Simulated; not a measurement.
## The complex V_C-V_C in C (Fd-3m) at charge 0

Aim: the structure, spin and electronic states of V_C-V_C in C (Fd-3m) with charge 0. The model is a cell of 128 host atoms with 2 C taken out.

Program: an electronic-structure code. Level of theory: plane-wave PAW DFT, PBEsol; relaxation and single points of a defect supercell. Results are calculated unless marked as measured.

### Step 1. Set-up

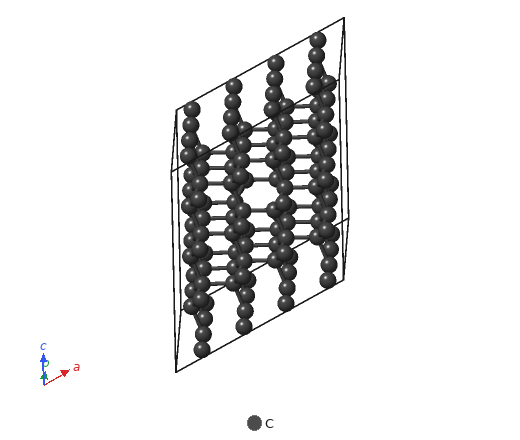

The cell as given, slightly off an axis (carbon dark grey). Bonds to atoms that aren't drawn are left out.

The cell holds 126 atoms: 126 C. Cell: a = 10.052 Å, b = 10.052 Å, c = 10.052 Å, α = 60.0°, β = 60.0°, γ = 60.0°. It derives from C (space group Fd-3m). Nearest the centre at fractional (0.406, 0.531, 0.531): C54 at 1.94 Å, C53 at 1.94 Å, C84 at 1.94 Å, C83 at 1.94 Å, C77 at 1.94 Å, C60 at 1.94 Å, C76 at 2.63 Å, C55 at 2.63 Å.

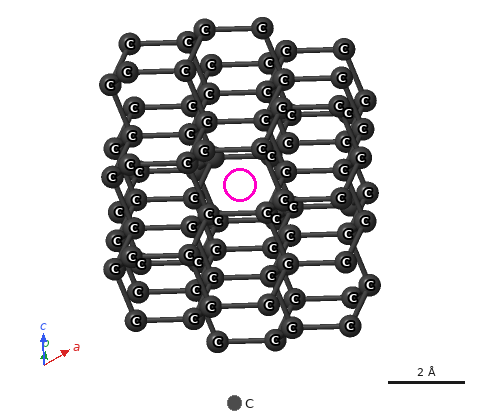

The atoms within 5 Å of the centre. A ring marks the centre wherever it is empty.

Screening for the image-charge correction: ε∞ = 5.87, ε0 = 5.87, from a response run on this crystal (DFPT, PBEsol) at that run's own cell.

The cell's shortest repeat is 10.1 Å.

### Step 2. Relaxation, PBEsol

Random displacements of about 0.05 Å break the site symmetry at the start, so that the relaxation can reach a distorted minimum if there is one. Forces are taken at one point at (¼, ¼, ¼).

q0.relax/input.yaml reads:

```yaml
crystal:
  lattice:
    - [0.0, 1.77688093, 1.77688093]
    - [1.77688093, 0.0, 1.77688093]
    - [1.77688093, 1.77688093, 0.0]
  atoms:
    - { symbol: C, position: [0.0, 0.0, 0.0] }
    - { symbol: C, position: [0.25, 0.25, 0.25] }
  supercell: [4, 4, 4]
  defects: [{ vacancy: 84 }, { vacancy: 53 }]
basis:
  ecutwfc: 420
  xc_grid: 2
hamiltonian:
  xc: pbesol
  pseudopotentials: { kind: paw, paw: { folder: soft_1 }, xc_functional: pbe }
kpoints:
  mp_grid: { grid: [1, 1, 1], shift: [0.25, 0.25, 0.25] }
scf:
  occupations: { method: fixed }
  max_iter: 60
output:
  forces: true
  charged_corrections:
    epsilon: 5.87
    static_epsilon: 5.87
    defect_position: [0.40625, 0.53125, 0.53125]
relax:
  f_tol: 0.02
  max_steps: 80
  random_displacement: { amplitude: 0.05, seed: 44 }
checkpoint:
  write: "../q0.relax.run"
  compress: false
  write_wavefunctions: true
  write_every: 100000
```

Command:

```sh
> dft run input.yaml --threads 4 --pin off --max-ram 15073MiB --backend cpu --events-out ev --progress --plain --runs-dir out
```

Numbers of over 12 decimals in the logs are rounded to 6 here.

What it wrote:

```text
[... repeated set-up lines and file paths are left out, and long positions are rounded to six places ...]
Engine: dft, aarch64-unknown-linux-gnu
Pseudopotentials: kind: paw
Pseudopotential: C, paw, valence charge 4, recommended cutoff 420 eV (normal), soft_1/C.paw
Functional definition: PBEsol
  exchange = pbesol_x
  correlation = pbesol_c
Crystal: 126 atoms, lattice volume = 718.100 Å³
Basis set: ecut = 420 eV, 14163 PW (Γ), exchange–correlation on 144×144×144 points (8 copies of the dense FFT grid, shifted against one another)
Bands: 378, of which v1, the nominal top of the filled ones, is band 252 counted from 1 (251 counted from 0)
Symmetry: 1 space group operations
k-points: 1
Non-local potential: C, projectors of the file, l = 0: 2, l = 1: 2, l = 2: 1
PAW form: soft (Blöchl's): semilocal exchange-correlation on the pseudo side does not see the compensation charge
PAW frozen core: C, regenerated for the run's functional, and the local potential with it (the file was generated under x = pbe(κ = 0.804, μ = 0.219515), c = pbe(β = 0.066725))
PAW one-centre angular grid: C, 110 points (default); XC on 64 Gauss nodes
Initial density: superposition of atomic densities (chi_scale 0.1, normalization cell)
Initial wavefunctions: pseudopotential atomic-orbital guess
Functional: x = pbesol(κ = 0.804, μ = 0.123457), c = pbesol(β = 0.046)
SCF iter   1: F=—  HF=-31096.605944 eV  |F-HF|=—  |Δ(HF+E_count)|=         —  Δρ=1.38e-1  dr2=9.64e1  ethr=3.10e-3  ⟨swp⟩=5.0  Hψ=1279  notcnv=0  defer=124
preconditioner: auto → Resta (q_TF=auto, 2.572 Å⁻¹)  ε∞=4.3  [insulator: Δε(μ)=0.109 eV  Ē_g=17.052 eV  n_scr=180 (ndim 8)  ℏωp=31.1 eV  f_vac=0.000  ε∞_Penn≈4.3]
SCF iter   2: F=—  HF=-31070.995381 eV  |F-HF|=—  |Δ(HF+E_count)|=    2.56e1  Δρ=7.70e-2  dr2=3.25e1  ethr=3.10e-3  ⟨swp⟩=2.0  Hψ=641  notcnv=0  defer=123
SCF iter   3: F=—  HF=-31065.808980 eV  |F-HF|=—  |Δ(HF+E_count)|=    5.19e0  Δρ=5.00e-2  dr2=2.71e1  ethr=3.10e-3  ⟨swp⟩=3.0  Hψ=647  notcnv=0  defer=124
SCF iter   4: F=—  HF=-31060.543616 eV  |F-HF|=—  |Δ(HF+E_count)|=    5.27e0  Δρ=2.18e-2  dr2=4.86e0  ethr=3.10e-3  ⟨swp⟩=3.0  Hψ=412  notcnv=0  defer=124
SCF iter   5: F=—  HF=-31059.871451 eV  |F-HF|=—  |Δ(HF+E_count)|=   6.72e-1  Δρ=1.39e-2  dr2=2.16e0  ethr=9.64e-4  ⟨swp⟩=3.0  Hψ=273  notcnv=0  defer=124
SCF iter   6: F=—  HF=-31059.997152 eV  |F-HF|=—  |Δ(HF+E_count)|=   1.26e-1  Δρ=1.82e-2  dr2=3.68e0  ethr=4.29e-4  ⟨swp⟩=3.0  Hψ=425  notcnv=0  defer=124
SCF iter   7: F=—  HF=-31059.784351 eV  |F-HF|=—  |Δ(HF+E_count)|=   2.13e-1  Δρ=1.38e-2  dr2=2.08e0  ethr=4.29e-4  ⟨swp⟩=2.0  Hψ=260  notcnv=0  defer=121
SCF iter   8: F=—  HF=-31059.655945 eV  |F-HF|=—  |Δ(HF+E_count)|=   1.28e-1  Δρ=7.33e-3  dr2=5.81e-1  ethr=4.12e-4  ⟨swp⟩=2.0  Hψ=260  notcnv=0  defer=121
SCF iter   9: F=—  HF=-31059.813920 eV  |F-HF|=—  |Δ(HF+E_count)|=   1.58e-1  Δρ=1.62e-2  dr2=2.84e0  ethr=1.15e-4  ⟨swp⟩=3.0  Hψ=269  notcnv=0  defer=124  recentre
SCF iter  10: F=—  HF=-31059.656872 eV  |F-HF|=—  |Δ(HF+E_count)|=   1.57e-1  Δρ=1.26e-2  dr2=1.69e0  ethr=1.15e-4  ⟨swp⟩=2.0  Hψ=260  notcnv=0  defer=121
SCF iter  11: F=—  HF=-31059.653823 eV  |F-HF|=—  |Δ(HF+E_count)|=   3.05e-3  Δρ=7.10e-3  dr2=5.42e-1  ethr=1.15e-4  ⟨swp⟩=2.0  Hψ=387  notcnv=0  defer=120
SCF iter  12: F=—  HF=-31059.644674 eV  |F-HF|=—  |Δ(HF+E_count)|=   9.15e-3  Δρ=6.80e-3  dr2=4.96e-1  ethr=1.07e-4  ⟨swp⟩=1.0  Hψ=258  notcnv=0  defer=120
SCF iter  13: F=—  HF=-31059.633555 eV  |F-HF|=—  |Δ(HF+E_count)|=   1.11e-2  Δρ=6.33e-4  dr2=2.85e-3  ethr=9.85e-5  ⟨swp⟩=1.0  Hψ=258  notcnv=0  defer=120
SCF iter  14: F=—  HF=-31059.638930 eV  |F-HF|=—  |Δ(HF+E_count)|=   5.38e-3  Δρ=1.08e-2  dr2=1.24e0  ethr=5.65e-7  ⟨swp⟩=2.0  Hψ=296  notcnv=0  defer=120
SCF iter  15: F=—  HF=-31059.638930 eV  |F-HF|=—  |Δ(HF+E_count)|=   2.74e-7  Δρ=7.28e-3  dr2=5.59e-1  ethr=5.65e-7  ⟨swp⟩=2.0  Hψ=372  notcnv=0  defer=121
SCF iter  16: F=—  HF=-31059.638897 eV  |F-HF|=—  |Δ(HF+E_count)|=   3.33e-5  Δρ=6.60e-3  dr2=4.65e-1  ethr=5.65e-7  ⟨swp⟩=2.0  Hψ=259  notcnv=0  defer=120
SCF iter  17: F=—  HF=-31059.633155 eV  |F-HF|=—  |Δ(HF+E_count)|=   5.74e-3  Δρ=3.78e-3  dr2=1.53e-1  ethr=5.65e-7  ⟨swp⟩=2.0  Hψ=265  notcnv=0  defer=120
SCF iter  18: F=—  HF=-31059.632535 eV  |F-HF|=—  |Δ(HF+E_count)|=   6.20e-4  Δρ=2.70e-3  dr2=7.81e-2  ethr=5.65e-7  ⟨swp⟩=2.0  Hψ=259  notcnv=0  defer=120
SCF iter  19: F=—  HF=-31059.632399 eV  |F-HF|=—  |Δ(HF+E_count)|=   1.36e-4  Δρ=1.91e-3  dr2=3.88e-2  ethr=5.65e-7  ⟨swp⟩=1.0  Hψ=258  notcnv=0  defer=120
SCF iter  20: F=—  HF=-31059.632245 eV  |F-HF|=—  |Δ(HF+E_count)|=   1.55e-4  Δρ=8.44e-4  dr2=7.64e-3  ethr=5.65e-7  ⟨swp⟩=1.0  Hψ=258  notcnv=0  defer=121
SCF iter  21: F=—  HF=-31059.632229 eV  |F-HF|=—  |Δ(HF+E_count)|=   1.56e-5  Δρ=5.84e-4  dr2=3.66e-3  ethr=5.65e-7  ⟨swp⟩=1.0  Hψ=258  notcnv=0  defer=121
SCF iter  22: F=—  HF=-31059.632308 eV  |F-HF|=—  |Δ(HF+E_count)|=   7.86e-5  Δρ=1.82e-3  dr2=3.54e-2  ethr=5.65e-7  ⟨swp⟩=1.0  Hψ=258  notcnv=0  defer=121  recentre
SCF iter  23: F=—  HF=-31059.632206 eV  |F-HF|=—  |Δ(HF+E_count)|=   1.02e-4  Δρ=6.61e-4  dr2=4.65e-3  ethr=5.65e-7  ⟨swp⟩=1.0  Hψ=258  notcnv=0  defer=121
SCF iter  24: F=—  HF=-31059.632213 eV  |F-HF|=—  |Δ(HF+E_count)|=   7.44e-6  Δρ=8.90e-4  dr2=8.48e-3  ethr=5.65e-7  ⟨swp⟩=1.0  Hψ=258  notcnv=0  defer=121
SCF iter  25: F=—  HF=-31059.632194 eV  |F-HF|=—  |Δ(HF+E_count)|=   1.90e-5  Δρ=2.22e-4  dr2=5.17e-4  ethr=5.65e-7  ⟨swp⟩=1.0  Hψ=258  notcnv=0  defer=121
SCF iter  26: F=—  HF=-31059.632195 eV  |F-HF|=—  |Δ(HF+E_count)|=   1.33e-6  Δρ=3.18e-4  dr2=1.07e-3  ethr=1.03e-7  ⟨swp⟩=1.0  Hψ=258  notcnv=0  defer=121
SCF iter  27: F=—  HF=-31059.632193 eV  |F-HF|=—  |Δ(HF+E_count)|=   2.62e-6  Δρ=7.60e-5  dr2=6.10e-5  ethr=1.03e-7  ⟨swp⟩=1.0  Hψ=258  notcnv=0  defer=121
SCF iter  28: F=-31059.632191 eV  HF=-31059.632193 eV  |F-HF|=2.02e-6  |Δ(HF+E_count)|=   1.62e-7  Δρ=1.50e-5  dr2=2.44e-6  ethr=1.98e-9  ⟨swp⟩=2.0  Hψ=678  notcnv=0
SCF 1 converged in 28 iterations: F = -31059.632191 eV  dr2 = 2.44e-6
  greatest PAW one-centre occupation: 0.653 electrons in one spin orbital (limit 2), on the C atom at site 29 (counted from 0), in its partial waves of l = 0
relax step   1: F+E_penalty+E_count = -31059.63219058 eV  Δ(F+E_penalty+E_count) = +0.000e0 eV  max|allowed force component| = 3.716e0 eV/Å  Δτ_max = 0.0000 Å  (28 SCF iters, dr2 threshold 1.00e-5 eV, accepted)
[... the SCF cycles and remarks between the steps are left out from here to the last step ...]
relax step   2: F+E_penalty+E_count = -31065.69041506 eV  Δ(F+E_penalty+E_count) = -6.058e0 eV  max|allowed force component| = 1.948e0 eV/Å  Δτ_max = 0.0934 Å  (21 SCF iters, dr2 threshold 1.00e-4 eV, accepted)
relax step   3: F+E_penalty+E_count = -31067.18514473 eV  Δ(F+E_penalty+E_count) = -1.495e0 eV  max|allowed force component| = 2.249e-1 eV/Å  Δτ_max = 0.0583 Å  (14 SCF iters, dr2 threshold 1.00e-4 eV, accepted)
relax step   4: F+E_penalty+E_count = -31067.20239422 eV  Δ(F+E_penalty+E_count) = -1.725e-2 eV  max|allowed force component| = 1.512e-1 eV/Å  Δτ_max = 0.0129 Å  (12 SCF iters, dr2 threshold 3.16e-6 eV, accepted)
relax step   5: F+E_penalty+E_count = -31067.20716616 eV  Δ(F+E_penalty+E_count) = -4.772e-3 eV  max|allowed force component| = 1.413e-1 eV/Å  Δτ_max = 0.0100 Å  (9 SCF iters, dr2 threshold 1.43e-6 eV, accepted)
relax step   6: F+E_penalty+E_count = -31067.19899354 eV  Δ(F+E_penalty+E_count) = +8.173e-3 eV  max|allowed force component| = 2.473e-1 eV/Å  Δτ_max = 0.0346 Å  (8 SCF iters, dr2 threshold 9.03e-6 eV, rejected (line search))
relax step   7: F+E_penalty+E_count = -31067.21033872 eV  Δ(F+E_penalty+E_count) = -3.173e-3 eV  max|allowed force component| = 3.524e-2 eV/Å  Δτ_max = 0.0120 Å  (12 SCF iters, accepted)
SCF iter   1: F=—  HF=-31067.211709 eV  |F-HF|=—  |Δ(HF+E_count)|=         —  Δρ=8.94e-4  dr2=9.12e-3  ethr=7.96e-6  ⟨swp⟩=5.0  Hψ=467  notcnv=0  defer=124
SCF iter   2: F=—  HF=-31067.217761 eV  |F-HF|=—  |Δ(HF+E_count)|=   6.05e-3  Δρ=3.69e-3  dr2=1.64e-1  ethr=1.81e-6  ⟨swp⟩=2.0  Hψ=434  notcnv=0  defer=118  recentre
SCF iter   3: F=—  HF=-31067.211325 eV  |F-HF|=—  |Δ(HF+E_count)|=   6.44e-3  Δρ=1.95e-4  dr2=2.01e-4  ethr=1.81e-6  ⟨swp⟩=2.0  Hψ=375  notcnv=0  defer=118
SCF iter   4: F=—  HF=-31067.211289 eV  |F-HF|=—  |Δ(HF+E_count)|=   3.65e-5  Δρ=1.21e-4  dr2=6.39e-5  ethr=3.98e-8  ⟨swp⟩=2.0  Hψ=477  notcnv=0  defer=118
SCF iter   5: F=—  HF=-31067.210581 eV  |F-HF|=—  |Δ(HF+E_count)|=   7.08e-4  Δρ=1.03e-4  dr2=1.36e-4  ethr=1.27e-8  ⟨swp⟩=2.0  Hψ=460  notcnv=0  defer=117
SCF iter   6: F=—  HF=-31067.210573 eV  |F-HF|=—  |Δ(HF+E_count)|=   8.08e-6  Δρ=3.98e-5  dr2=1.97e-5  ethr=1.27e-8  ⟨swp⟩=2.0  Hψ=304  notcnv=0  defer=117
SCF iter   7: F=—  HF=-31067.210572 eV  |F-HF|=—  |Δ(HF+E_count)|=   1.09e-6  Δρ=1.16e-5  dr2=1.54e-6  ethr=3.91e-9  ⟨swp⟩=2.0  Hψ=262  notcnv=0  defer=117
SCF iter   8: F=-31067.210572 eV  HF=-31067.210572 eV  |F-HF|=6.00e-8  |Δ(HF+E_count)|=   1.15e-7  Δρ=3.01e-6  dr2=8.48e-8  ethr=1.98e-11  ⟨swp⟩=3.0  Hψ=1162  notcnv=0
SCF 8 converged in 8 iterations: F = -31067.210572 eV  dr2 = 8.48e-8
relax step   8: F+E_penalty+E_count = -31067.21057199 eV  Δ(F+E_penalty+E_count) = -2.333e-4 eV  max|allowed force component| = 1.653e-2 eV/Å  Δτ_max = 0.0040 Å  (8 SCF iters, accepted)
NSCF: frozen V_eff on 1 k-points
the band table was solved once a step of the walk had ended and its energy, with any forces and stress, was formed, with the checks that follow a solve (1840 applications of the Hamiltonian). They found nothing against the state; [...]
SCF converged after 8 iterations
Free energy (F): -31067.210572 eV
Harris-Foulkes:  -31067.210572 eV  (|F-HF|=6.00e-8)
Internal energy: -31067.210572 eV  (E = F + TS)
E sigma→0 (E₀):  -31067.210572 eV
Fermi energy:    14.412212 eV
--- Per-component energies (eV) ---
  E_band       = 2111.941501
  E_kinetic    = 11325.686491
  E_local      = -7479.211299  (includes V_loc(G=0)·N_el)
  E_nonlocal   = 2896.919023
  E_hartree    = 1874.848442
  E_xc         = -5971.286249
  E_vxc        = -7397.174035  (∫ρ·V_xc dr)
  E_paw        = -12105.792529  (= ΣΔE_a)
  E_vpaw       = -983.978378  (= ΣTr[D̂ρ^β])
  E_aug_tail   = 0.002552  (compensation charges beyond the density's cutoff)
  E_ewald      = -21611.035663
  E_core_change = 2.658661  (= ΣΔE_core)
  E_smearing   = -0.000000  (= −TS)
  E_closure    = -0.000000  (closes the sum)
  Σ components = -31067.210572   (vs F -31067.210572, Δ=0.00e0)
--- Forces (eV/Å), atoms counted from 1 ---
  atom   1  C      0.00082634     0.00017987    -0.00028707
  atom   2  C     -0.00093304    -0.00057183    -0.00034918
  [... 50 atoms left out ...]
  atom  53  C     -0.00054606     0.00555646    -0.00815816
  atom  54  C     -0.00388833    -0.00184365    -0.00950225
  [... 5 atoms left out ...]
  atom  60  C      0.00580705    -0.00251729     0.01379387
  [... 16 atoms left out ...]
  atom  77  C     -0.00135098    -0.00185541    -0.00434394
  atom  78  C     -0.00341888     0.00366997    -0.00442462
  [... 4 atoms left out ...]
  atom  83  C      0.01167930     0.00271741     0.01653310
  atom  84  C     -0.00306544    -0.01182098     0.01257363
  atom  85  C     -0.00494371    -0.00292762    -0.00452312
  [... 3 atoms left out ...]
  atom  89  C     -0.00173304     0.00294571     0.00125512
  [... 1 atom left out ...]
  atom  91  C     -0.00368400    -0.00190664     0.00171373
  [... 35 atoms left out ...]
  max |Σ_I F_I| component: 1.47e-4 eV/Å
--- Band table (eV) ---
  k-point 0: bands = ["-8.3059", "-7.4494", "-6.9126", "-6.8802", [... 370 left out ...] "24.0173", "24.0386", "24.0736", "24.0894"]
--- Relaxed structure (8 steps of the walk, 7 accepted, 0 SCFs on fresh bases) ---
  F+E_penalty+E_count = -31067.21057199 eV   max|allowed force component| = 1.653e-2 eV/Å
  atoms:
    - { symbol: C, position: [0.000989, -0.000247, 0.000148] }
    - { symbol: C, position: [0.063776, 0.062515, 0.062306] }
    [... 50 atoms left out ...]
    - { symbol: C, position: [0.247528, 0.499413, 0.492192] }
    - { symbol: C, position: [0.246740, 0.500751, 0.761832] }
    [... 5 atoms left out ...]
    - { symbol: C, position: [0.245275, 0.755780, 0.500565] }
    [... 16 atoms left out ...]
    - { symbol: C, position: [0.569262, 0.305853, 0.562448] }
    - { symbol: C, position: [0.501326, 0.255427, 0.745911] }
    [... 4 atoms left out ...]
    - { symbol: C, position: [0.567783, 0.560922, 0.301147] }
    - { symbol: C, position: [0.567000, 0.562271, 0.570828] }
    - { symbol: C, position: [0.500685, 0.499453, 0.751299] }
    [... 3 atoms left out ...]
    - { symbol: C, position: [0.500141, 0.743879, 0.255671] }
    [... 1 atom left out ...]
    - { symbol: C, position: [0.500174, 0.744877, 0.501930] }
    [... 35 atoms left out ...]
```

Run time: 2.4 min. Hardware: 4 threads of Arm Neoverse V2, shared host; peak memory 1.8 GiB; 8.9 min of CPU time.

Step by step:

```
step  energy less that of the first step (eV)  largest force component (eV/Å)
   1                                   0.0000                          3.7156
   2                                  -6.0582                          1.9478
   3                                  -7.5530                          0.2249
   4                                  -7.5702                          0.1512
   5                                  -7.5750                          0.1413
   6                                  -7.5668                          0.2473
   7                                  -7.5781                          0.0352
   8                                  -7.5784                          0.0165
```

Relaxation step 6 was tried and not accepted.

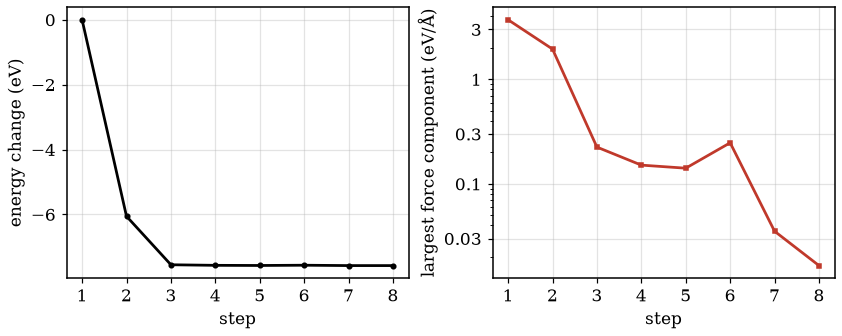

Energy and largest force along the relaxation.

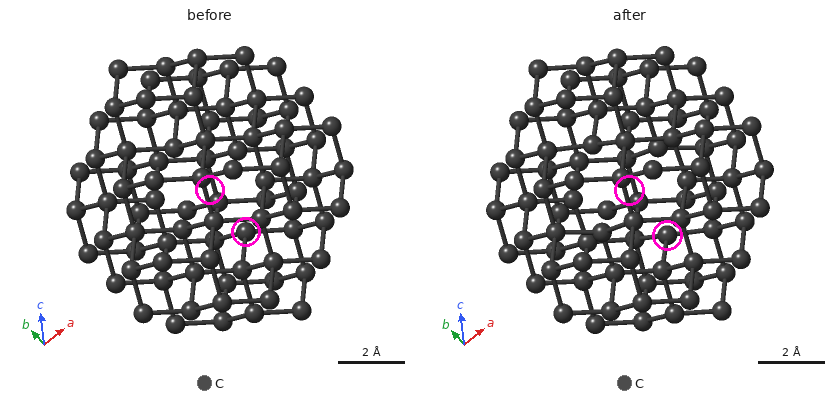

Before and after: the atoms that start within 5 Å of the centre. C83, which moves most, is ringed if it is among them. A ring with no atom in it marks the empty centre.

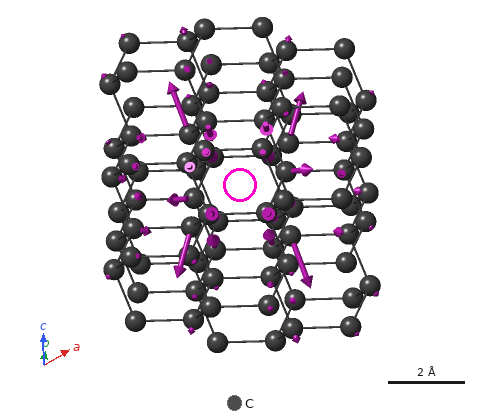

Displacements in the relaxation from the typed sites near the centre, exaggerated, the mean shift taken out; the longest in the cell stands for 0.11 Å. A ring marks the centre wherever it is empty.

The atoms that moved most (Å, from the sites as typed, ahead of the random displacement, the mean shift of all atoms taken out):

```
atom      dx      dy      dz  length
 C83  -0.091  -0.052   0.022   0.107
 C54   0.091   0.052  -0.022   0.107
 C84   0.059   0.082   0.026   0.104
 C53  -0.059  -0.082  -0.026   0.104
 C77  -0.046   0.039  -0.004   0.061
 C60   0.046  -0.039   0.003   0.060
 C48   0.002  -0.033   0.047   0.057
 C89  -0.002   0.032  -0.047   0.057
```

The largest force component ends at 0.0165 eV/Å, within the tolerance of 0.02 eV/Å. The energy fell by 7.58 eV, counted from the randomly displaced start.

The atoms nearest to the centre after the run:

```
atom  distance (Å)
 C60         1.989
 C77         2.002
 C53         2.016
 C54         2.025
 C83         2.028
 C84         2.034
 C89         2.572
 C48         2.573
 C59         2.575
 C46         2.580
 C78         2.586
 C91         2.589
 C61         2.593
 C76         2.593
 C52         2.627
```

(Continued in part 2 of 2.)

[Logs are printed without paths, hosts, clocks, repeated set-up lines and the standing remarks that a program may print on its own settings, such as how far it seeks lower states.]

[Hosts, paths, dates, database ids (printed as entryN), source tags and the programs' standing remarks are cut or masked in the printed files.]

[A defect's name tells the site on which it was built; relaxed atoms can leave that site.]

[For some hosts the program warned that the k-mesh of the response run may be too coarse for force constants and the static dielectric constant; such warnings are not shown here.]
